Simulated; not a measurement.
# Relaxation around K on the Lu site in K₃LuF₆

K on the Lu site in K₃LuF₆, a crystal with space group P2₁/c: charge state −2, in a supercell of 60 atoms. The atoms were relaxed with PBEsol.

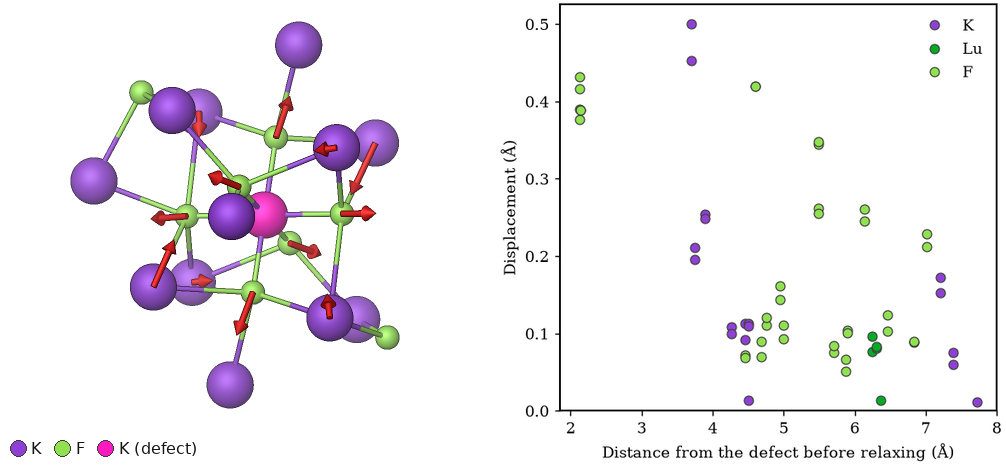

Left: the surroundings of the defect before relaxing, with arrows 3 times as long as the displacements. Right: how far each other atom moves.

The nearest neighbours of the K atom are six F. Their distance from it grows from 2.13 to 2.51 Å on average. They don't all do so alike: afterwards they lie between 2.49 and 2.55 Å away. The largest displacement of another atom is 0.50 Å; beyond 4.5 Å, half the shortest distance between a defect and its periodic image, no atom moves by more than 0.42 Å.

Measured cost: 2.7 min on 4 threads of Arm Neoverse V1, shared host (relaxation of atoms, PBEsol, K19Lu5F36, 60 atoms, charge -2, k-mesh 1×1×1, cutoff 420 eV).
